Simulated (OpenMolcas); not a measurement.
Multiconfigurational calculation for Ni³⁺

System: Ni³⁺, among 6 point charges of −1.43 e at 2.13 Å, octahedron (Oh), whose field is part of the energies.
Method: state-averaged CASSCF, active space 7 electrons in the shell 3d, basis ANO-RCC-VDZP, DKH2 scalar Hamiltonian, spin-orbit coupling by RASSI with atomic mean-field integrals (OpenMolcas).

## Input file
```
&GATEWAY
Coord
1

Ni 0.0 0.0 0.0
Basis=ANO-RCC-VDZP
Group=XYZ
NoMove
AngMom=0.0 0.0 0.0
AMFI
XField
3 Angstrom 0
2.130000 0.000000 0.000000 -1.430000
0.000000 2.130000 0.000000 -1.430000
0.000000 0.000000 2.130000 -1.430000
&SEWARD
&RASSCF
FileOrb=start.orb
Symmetry=1
Spin=4
nActEl=7 0 0
Inactive=3 6
Ras2=5 0
CIRoot=10 10 1
SDav=10
CIMx=300
Iter=120 100
PrWF=0.3
OrbListing=Nothing
MaxOrb=0
>>> COPY $Project.JobIph JOB001
&RASSCF
FileOrb=start.orb
Symmetry=1
Spin=2
nActEl=7 0 0
Inactive=3 6
Ras2=5 0
CIRoot=40 40 1
SDav=40
CIMx=300
Iter=120 100
PrWF=0.3
OrbListing=Nothing
MaxOrb=0
>>> COPY $Project.JobIph JOB002
&RASSI
NrOfJobIphs=2 10 40
1 2 3 4 5 6 7 8 9 10
1 2 3 4 5 6 7 8 9 10 11 12 13 14 15 16 17 18 19 20 21 22 23 24 25 26 27
28 29 30 31 32 33 34 35 36 37 38 39 40
IphNames
JOB001
JOB002
EJob
SpinOrbit
DIPRint=1.0
SOCoupling=1000.0
Subsets=2
Property=9
'ANGMOM' 1 'ANGMOM' 2 'ANGMOM' 3 'MLTPL  1' 1 'MLTPL  1' 2 'MLTPL  1' 3
'AMFI' 1 'AMFI' 2 'AMFI' 3
SOProperty=3
'ANGMOM' 1 'ANGMOM' 2 'ANGMOM' 3
```

The file start.orb holds starting orbitals from an earlier step. A driver script formed the levels outside the program, from RASSI's spin-orbit matrix and the active-space energies, averaged over the components of each term or state.

Hardware: 1 thread of Arm Neoverse V1, 24 GiB of memory available, shared host.

Run as:
```bash
OMP_NUM_THREADS=1 MOLCAS_MEM=1689 MOLCAS_PROJECT=a pymolcas a.inp > a.log  # once for each step of the input, in one work folder
```

## The program's output (extracts)
```
--- SEWARD ---
Basis set label: NI.ANO-RCC...5S4P2D1F.

      Electronic valence basis set:
      ------------------
      Associated Effective Charge  28.000000 au
      Associated Actual Charge     28.000000 au
      Nuclear Model: Point charge

      Shell  nPrim  nBasis  Cartesian Spherical Contaminant
         s      21       5        X
         p      15       4        X
         d      10       2                 X
         f       6       1                 X
                  Relativistic Douglas-Kroll-Hess integrals:
                    - DKH order of Hamiltonian: 2
                    - DKH order of Properties : 0
                  Atomic mean-field integrals
--- RASSCF ---
Wave function specifications:
      -----------------------------

      Number of closed shell electrons          18
      Number of electrons in active shells       7
      Max number of holes in RAS1 space          0
      Max nr of electrons in RAS3 space          0
      Number of inactive orbitals                9
      Number of active orbitals                  5
      Number of secondary orbitals              20
      Spin quantum number                      1.5
      State symmetry                             1
Orbital specifications:
      -----------------------

      Symmetry species                           1   2
                                                ag  au
      Frozen orbitals                            0   0
      Inactive orbitals                          3   6
      Active orbitals                            5   0
      RAS1 orbitals                              0   0
      RAS2 orbitals                              5   0
      RAS3 orbitals                              0   0
      Secondary orbitals                         7  13
      Deleted orbitals                           0   0
      Number of basis functions                 15  19
      Number of CSFs                            10
      Number of root(s) required                10
      Iter CI   SX   CI       RASSCF       Energy    max ROT     max BLB   max BLB  Level Ln srch  Step   QN
          iter iter root      energy       change     param      element    value   shift minimum  type update
 Nr of preliminary CI iterations:   1
      Total energies have been shifted. Add                -1000.00 au
        1   1    5    0  -522.92077299    0.00E+00  -1.62E-01*   8  15 1  6.46E-01*  0.00   0.00    SX    NO
        2   1    5    0  -523.23174910   -3.11E-01*  7.93E-02    6  12 2  4.31E-01*  0.00   0.00    SX    NO
        3   1    5    0  -523.27195359   -4.02E-02*  6.32E-02    6  12 2 -2.31E-01*  0.00   0.00    SX    NO
        4   1    5    0  -523.29362808   -2.17E-02*  4.70E-02    6  12 2  1.83E-01*  0.00   0.00    SX    NO
        5   1    5    0  -523.30238485   -8.76E-03*  1.88E-02    6  12 2 -1.38E-01*  0.00   0.56    LS   YES
        6   1    4    0  -523.31693906   -1.46E-02*  2.17E-03    8  15 1  1.05E-02*  0.00   1.09    QN   YES
        7   1    4    0  -523.31705604   -1.17E-04* -5.32E-05    6  12 2  8.56E-04*  0.00   0.98    QN   YES
        8   1    3    0  -523.31705627   -2.31E-07* -7.83E-06    4  10 2  9.34E-05   0.00   1.12    QN   YES
        9   1    2    0  -523.31705627   -3.84E-09   3.35E-07    8  15 1  1.34E-06   0.00   1.01    QN   YES
      Convergence after  9 iterations
       10   1    2    0  -523.31705627   -1.82E-12   3.35E-07    6  12 2 -1.22E-07   0.00   1.01    QN   YES
      Natural orbitals and occupation numbers for root  1
      sym 1:   1.970447   1.029553   1.000000   1.970447   1.029553
      Natural orbitals and occupation numbers for root  2
      sym 1:   1.944656   1.944656   1.000000   1.055344   1.055344
      Natural orbitals and occupation numbers for root  3
      sym 1:   1.106149   1.893851   1.000000   1.106149   1.893851
::    RASSCF root number  1 Total energy:  -1523.35098652
::    RASSCF root number  2 Total energy:  -1523.35098652
::    RASSCF root number  3 Total energy:  -1523.35098652
::    RASSCF root number  4 Total energy:  -1523.34433928
::    RASSCF root number  5 Total energy:  -1523.34433928
::    RASSCF root number  6 Total energy:  -1523.34433928
::    RASSCF root number  7 Total energy:  -1523.33611198
::    RASSCF root number  8 Total energy:  -1523.24949112
::    RASSCF root number  9 Total energy:  -1523.24949112
::    RASSCF root number 10 Total energy:  -1523.24949112
--- RASSCF ---
Wave function specifications:
      -----------------------------

      Number of closed shell electrons          18
      Number of electrons in active shells       7
      Max number of holes in RAS1 space          0
      Max nr of electrons in RAS3 space          0
      Number of inactive orbitals                9
      Number of active orbitals                  5
      Number of secondary orbitals              20
      Spin quantum number                      0.5
      State symmetry                             1
Orbital specifications:
      -----------------------

      Symmetry species                           1   2
                                                ag  au
      Frozen orbitals                            0   0
      Inactive orbitals                          3   6
      Active orbitals                            5   0
      RAS1 orbitals                              0   0
      RAS2 orbitals                              5   0
      RAS3 orbitals                              0   0
      Secondary orbitals                         7  13
      Deleted orbitals                           0   0
      Number of basis functions                 15  19
      Number of CSFs                            40
      Number of root(s) required                40
      Iter CI   SX   CI       RASSCF       Energy    max ROT     max BLB   max BLB  Level Ln srch  Step   QN
          iter iter root      energy       change     param      element    value   shift minimum  type update
 Nr of preliminary CI iterations:   1
      Total energies have been shifted. Add                -1000.00 au
        1   1    3    0  -523.17751716    0.00E+00   6.09E-03    6  13 1 -1.83E-02*  0.00   0.00    SX    NO
        2   1    4    0  -523.17774957   -2.32E-04* -3.47E-03    6  10 2 -1.60E-02*  0.00   0.00    SX    NO
        3   1    4    0  -523.17780809   -5.85E-05* -2.98E-03    6  10 2  1.05E-02*  0.00   0.00    SX    NO
        4   1    4    0  -523.17784294   -3.49E-05*  2.36E-03    6  10 2 -8.75E-03*  0.00   0.00    SX    NO
        5   1    4    0  -523.17786554   -2.26E-05*  1.04E-03    6  10 2  6.95E-03*  0.00   0.56    LS   YES
        6   1    3    0  -523.17790550   -4.00E-05*  7.19E-06    6  13 1 -3.42E-05   0.00   1.00    QN   YES
        7   1    3    0  -523.17790550   -1.30E-09   3.45E-07    6  10 2 -3.14E-06   0.00   1.04    QN   YES
      Convergence after  7 iterations
        8   1    3    0  -523.17790550   -9.09E-12   3.45E-07    6  10 2 -4.66E-07   0.00   1.04    QN   YES
      Natural orbitals and occupation numbers for root  1
      sym 1:   1.587478   1.690080   1.274057   0.802157   1.646228
      Natural orbitals and occupation numbers for root  2
      sym 1:   1.695046   1.592444   0.802157   1.274057   1.636296
      Natural orbitals and occupation numbers for root  3
      sym 1:   1.217438   1.512410   1.524503   1.277723   1.467926
::    RASSCF root number  1 Total energy:  -1523.25148375
::    RASSCF root number  2 Total energy:  -1523.25148375
::    RASSCF root number  3 Total energy:  -1523.25023303
::    RASSCF root number  4 Total energy:  -1523.25023303
::    RASSCF root number  5 Total energy:  -1523.25023303
::    RASSCF root number  6 Total energy:  -1523.24945393
::    RASSCF root number  7 Total energy:  -1523.24945393
::    RASSCF root number  8 Total energy:  -1523.24945393
::    RASSCF root number  9 Total energy:  -1523.24778088
::    RASSCF root number 10 Total energy:  -1523.21960612
::    RASSCF root number 11 Total energy:  -1523.21960612
::    RASSCF root number 12 Total energy:  -1523.21960612
::    RASSCF root number 13 Total energy:  -1523.21850547
::    RASSCF root number 14 Total energy:  -1523.21850547
::    RASSCF root number 15 Total energy:  -1523.21850547
::    RASSCF root number 16 Total energy:  -1523.21704138
::    RASSCF root number 17 Total energy:  -1523.21704138
::    RASSCF root number 18 Total energy:  -1523.21656227
::    RASSCF root number 19 Total energy:  -1523.21656227
::    RASSCF root number 20 Total energy:  -1523.21656227
::    RASSCF root number 21 Total energy:  -1523.21169243
::    RASSCF root number 22 Total energy:  -1523.21169243
::    RASSCF root number 23 Total energy:  -1523.21169243
::    RASSCF root number 24 Total energy:  -1523.20560672
::    RASSCF root number 25 Total energy:  -1523.20560672
::    RASSCF root number 26 Total energy:  -1523.20395323
::    RASSCF root number 27 Total energy:  -1523.20395323
::    RASSCF root number 28 Total energy:  -1523.20395323
::    RASSCF root number 29 Total energy:  -1523.12145727
::    RASSCF root number 30 Total energy:  -1523.12145727
--- RASSI ---
SPIN-FREE ENERGIES:
  (Shifted by EMIN (a.u.) =      -1523.3509865228)

 SF State       Relative EMIN(au)   Rel lowest level(eV)    D:o, cm**(-1)      L_eff

     1             0.0000000000        0.0000000000              0.0000         3.0
     2             0.0000000000        0.0000000000              0.0000         3.0
     3             0.0000000000        0.0000000000              0.0000         3.0
     4             0.0066472475        0.1808808186           1458.9022         3.0
     5             0.0066472475        0.1808808186           1458.9022         3.0
     6             0.0066472475        0.1808808186           1458.9022         3.0
     7             0.0148745445        0.4047569750           3264.5852         3.0
    11             0.0995027704        2.7076083177          21838.3339         4.0
    12             0.0995027704        2.7076083177          21838.3339         4.0
    13             0.1007534895        2.7416421172          22112.8350         4.0
    14             0.1007534895        2.7416421172          22112.8350         4.0
    15             0.1007534895        2.7416421172          22112.8350         4.0
    10             0.1014954029        2.7618306114          22275.6661         1.0
     8             0.1014954029        2.7618306114          22275.6661         1.0
     9             0.1014954029        2.7618306114          22275.6661         1.0
    16             0.1015325947        2.7628426508          22283.8288         4.0
    17             0.1015325947        2.7628426508          22283.8288         4.0
    18             0.1015325947        2.7628426508          22283.8288         4.0
    19             0.1032056431        2.8083686163          22651.0205         4.0
    20             0.1313804013        3.5750428441          28834.6651         3.0
    21             0.1313804013        3.5750428441          28834.6651         3.0
    22             0.1313804013        3.5750428441          28834.6651         3.0
    23             0.1324810503        3.6049930287          29076.2297         4.9
    24             0.1324810503        3.6049930287          29076.2297         4.9
    25             0.1324810503        3.6049930287          29076.2297         4.9
    26             0.1339451421        3.6448329970          29397.5607         4.9
    27             0.1339451421        3.6448329970          29397.5607         4.9
    28             0.1344242485        3.6578701480          29502.7124         4.9
    29             0.1344242485        3.6578701480          29502.7124         4.9
    30             0.1344242485        3.6578701480          29502.7124         4.9
    31             0.1392940962        3.7903854541          30571.5204         4.1
    32             0.1392940962        3.7903854541          30571.5204         4.1
    33             0.1392940962        3.7903854541          30571.5204         4.1
    34             0.1453797985        3.9559858497          31907.1777         2.1
    35             0.1453797985        3.9559858497          31907.1777         2.1
    36             0.1470332944        4.0009797642          32270.0781         2.3
    37             0.1470332944        4.0009797642          32270.0781         2.3
    38             0.1470332944        4.0009797642          32270.0781         2.3
    39             0.2295292571        6.2458092708          50375.8491         3.0
    40             0.2295292571        6.2458092708          50375.8491         3.0
Eigenvalues of complex Hamiltonian:
   -----------------------------------
  (Shifted by EMIN (a.u.) =      -1523.3509865228)

 SO State       Relative EMIN(au)   Rel lowest level(eV)    D:o, cm**(-1)     J-value

     1            -0.0050855321        0.0000000000              0.0000         3.6
     2            -0.0050855321        0.0000000000              0.0000         3.6
     3            -0.0035842240        0.0408526736            329.4990         3.5
     4            -0.0035842240        0.0408526736            329.4990         3.4
     5            -0.0035842240        0.0408526736            329.4990         3.3
     6            -0.0035842240        0.0408526736            329.4990         3.6
     7            -0.0008519376        0.1152019746            929.1666         3.0
     8            -0.0008519376        0.1152019746            929.1666         3.5
     9            -0.0008519376        0.1152019746            929.1666         3.2
    10            -0.0008519376        0.1152019746            929.1666         3.2
    11             0.0018864649        0.1897177020           1530.1765         2.5
    12             0.0018864649        0.1897177020           1530.1765         2.5
    13             0.0060288053        0.3024365279           2439.3151         2.8
    14             0.0060288053        0.3024365279           2439.3151         2.8
    15             0.0061176638        0.3048544899           2458.8173         2.6
    16             0.0061176638        0.3048544899           2458.8173         3.1
    17             0.0061176638        0.3048544899           2458.8173         2.6
    18             0.0061176638        0.3048544899           2458.8173         3.1
    19             0.0085959008        0.3722907558           3002.7274         2.3
    20             0.0085959008        0.3722907558           3002.7274         2.3
    21             0.0088198235        0.3783840008           3051.8728         2.2
    22             0.0088198235        0.3783840008           3051.8728         1.6
    23             0.0088198235        0.3783840008           3051.8728         1.6
    24             0.0088198235        0.3783840008           3051.8728         2.2
    25             0.0169097195        0.5985212878           4827.3997         2.1
    26             0.0169097195        0.5985212878           4827.3997         1.8
    27             0.0169097195        0.5985212878           4827.3997         1.8
    28             0.0169097195        0.5985212878           4827.3997         2.1
    29             0.0969053468        2.7753131985          22384.4105         3.6
    30             0.0969053468        2.7753131985          22384.4105         3.6
    31             0.0969053468        2.7753131985          22384.4105         3.5
    32             0.0969053468        2.7753131985          22384.4105         3.5
    33             0.0986023403        2.8214907453          22756.8576         3.6
    34             0.0986023403        2.8214907453          22756.8576         3.6
    35             0.0986023403        2.8214907453          22756.8576         3.6
    36             0.0986023403        2.8214907453          22756.8576         3.6
    37             0.0994561085        2.8447229609          22944.2380         2.0
    38             0.0994561085        2.8447229609          22944.2380         2.0
    39             0.0995228950        2.8465403142          22958.8960         1.5
    40             0.0995228950        2.8465403142          22958.8960         1.5
    41             0.0995228950        2.8465403142          22958.8960         2.5
Weights of the five most important spin-orbit-free states for each spin-orbit state.

 SO State  Total energy (au)           Spin-free states, spin, and weights
 -------------------------------------------------------------------------------------------------------
    1        -0.005086       2 1.5  0.3206    1 1.5  0.3206    3 1.5  0.3206    5 1.5  0.0119    6 1.5  0.0119
    2        -0.005086       1 1.5  0.3206    2 1.5  0.3206    3 1.5  0.3206    5 1.5  0.0119    4 1.5  0.0119
    3        -0.003584       2 1.5  0.4719    3 1.5  0.3143    4 1.5  0.0559    5 1.5  0.0554    6 1.5  0.0521
    4        -0.003584       1 1.5  0.5007    3 1.5  0.2583    2 1.5  0.0745    6 1.5  0.0571    5 1.5  0.0533
    5        -0.003584       2 1.5  0.4900    3 1.5  0.2698    1 1.5  0.0737    4 1.5  0.0571    5 1.5  0.0567
    6        -0.003584       1 1.5  0.4897    3 1.5  0.2689    2 1.5  0.0749    6 1.5  0.0590    5 1.5  0.0524
    7        -0.000852       3 1.5  0.2752    1 1.5  0.2046    2 1.5  0.1979    6 1.5  0.1035    4 1.5  0.0984
    8        -0.000852       2 1.5  0.2540    1 1.5  0.2472    3 1.5  0.1766    5 1.5  0.1007    4 1.5  0.1004
    9        -0.000852       1 1.5  0.2277    2 1.5  0.2251    3 1.5  0.2250    6 1.5  0.1334    4 1.5  0.1146
   10        -0.000852       3 1.5  0.2269    2 1.5  0.2267    1 1.5  0.2242    5 1.5  0.1493    4 1.5  0.0866
   11         0.001886       1 1.5  0.3023    2 1.5  0.3023    3 1.5  0.3023    4 1.5  0.0307    6 1.5  0.0307
   12         0.001886       1 1.5  0.3023    3 1.5  0.3023    2 1.5  0.3023    4 1.5  0.0307    6 1.5  0.0307
```

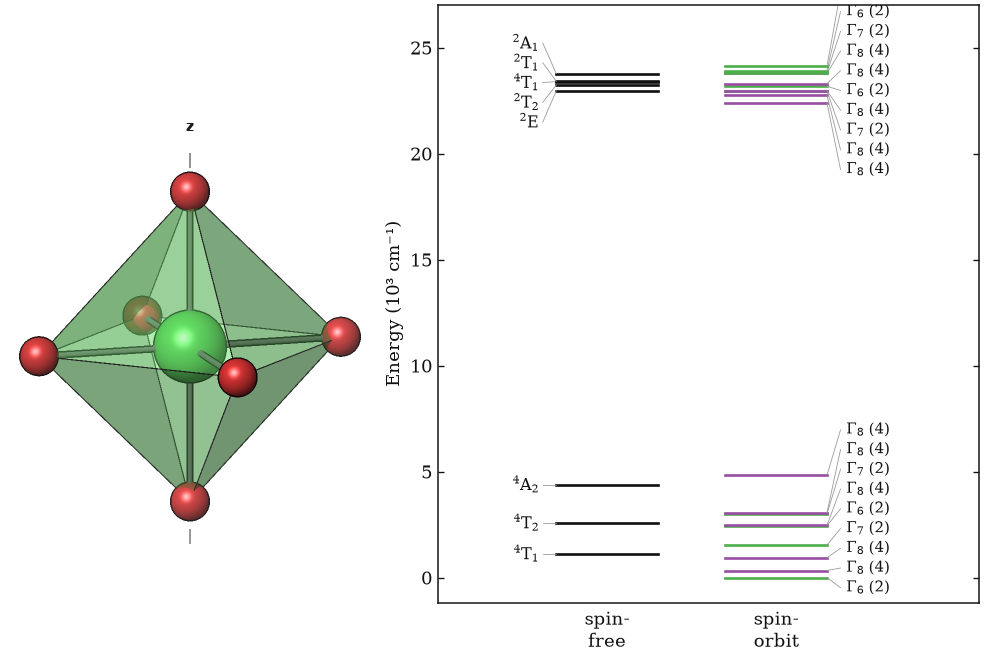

Ni³⁺ (3d⁷) among 6 point charges of −1.43 e at 2.13 Å, arranged as: octahedron (Oh), with its levels. Labels give the representation in O, Td, D4 or D3 as the site allows (double group for half-integer spin) where it could be assigned and, in brackets, the degeneracy; spin-free states, where drawn, share the zero of the spin-orbit levels. The ground level is Γ₆, a Kramers doublet, 100 % from states of spin multiplicity 4. Its principal g values are 4.92, 4.92 and 4.92, isotropic. The next level lies at 329 cm⁻¹ (Γ₈). The lowest spin-free state is ⁴T₁, from the free-ion F term; of the same spin there follow at 1,460 cm⁻¹ (⁴T₂), 3,260 cm⁻¹ (⁴A₂) and 22,300 cm⁻¹ (⁴T₁) above it. A ligand-field fit to the spin-free states gives |10Dq| = 1,660 cm⁻¹, B = 1,410 and C = 5,210 cm⁻¹ (rms misfit 70 cm⁻¹).

## Summary

- outcome: converged
- energy of the lowest spin-free term: −1523.35099 hartree
- energy of the lowest spin-orbit level: −1523.35607 hartree
- largest spread among components of a term: 0.0 cm⁻¹
- wall time: 10 s
- peak memory: 0.35 GiB

## Notes

Without dynamic correlation the splittings between terms come out too large, often by 20 to 50 %. Caveats: point charges lack covalency, field too small at true ligand charges; small active space favours high spin, ground spin may be wrong.
